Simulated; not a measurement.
# Relaxation around an O vacancy in SnO₂

An O vacancy in SnO₂, a crystal with space group Pnnm: charge state −1, in a supercell of 47 atoms whose total spin moment was set to 1 μB. The atoms were relaxed with r²SCAN.

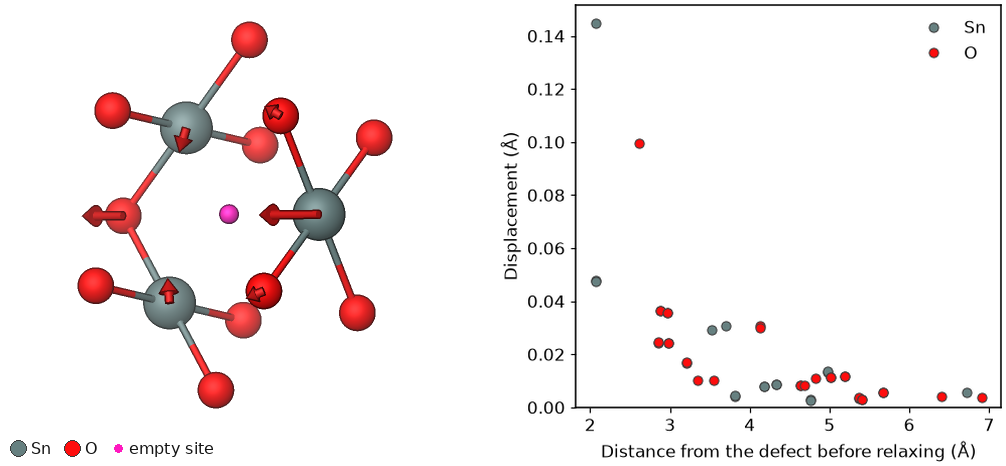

Left: the surroundings of the defect before relaxing, with arrows 10 times as long as the displacements. Right: how far each atom moves.

The nearest neighbours of the empty site are three Sn. Their distance from it shrinks from 2.07 to 2.00 Å on average. They don't all do so alike: afterwards they lie between 1.92 and 2.04 Å away. The largest displacement is 0.14 Å; beyond 3.4 Å, half the shortest distance between a defect and its periodic image, no atom moves by more than 0.04 Å.

Run time: 2.9 min on 4 threads of Arm Neoverse V2, shared host (relaxation of atoms, r2SCAN, spin-polarised, Sn16O31, 47 atoms, charge -1, k-mesh 1×1×1, cutoff 500 eV).
